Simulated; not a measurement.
# Relaxation around Ir on the V site in V₂Cd₂O₇

Ir on the V site in V₂Cd₂O₇, a crystal with space group C2/m: charge state −1, in a supercell of 44 atoms whose total spin moment was set to 1 μB. The atoms were relaxed with LDA.

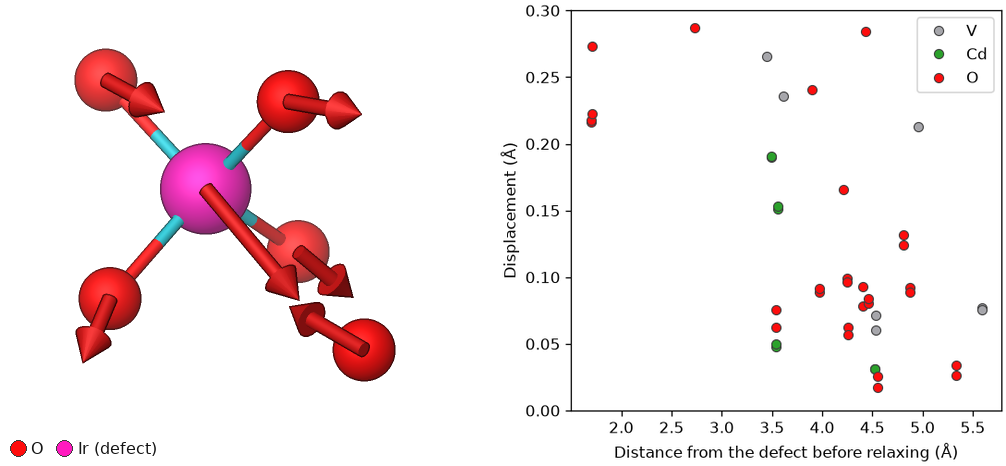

Left: the surroundings of the defect before relaxing, with arrows 4 times as long as the displacements. Right: how far each other atom moves.

The nearest neighbours of the Ir atom are four O. Their distance from it grows from 1.70 to 1.85 Å on average. They don't all do so alike: afterwards they lie between 1.80 and 1.96 Å away. One O from farther out comes as near as that, 2.00 Å away. Ir itself leaves the site's centre by 0.46 Å. The largest displacement of another atom is 0.29 Å; beyond 3.8 Å, half the shortest distance between a defect and its periodic image, no atom moves by more than 0.29 Å.

Measured cost: 7.5 min on 2 threads of Arm Neoverse V1, shared host (relaxation of atoms, LDA, spin-polarised, V7Cd8IrO28, 44 atoms, charge -1, k-mesh 1×1×1, cutoff 420 eV).
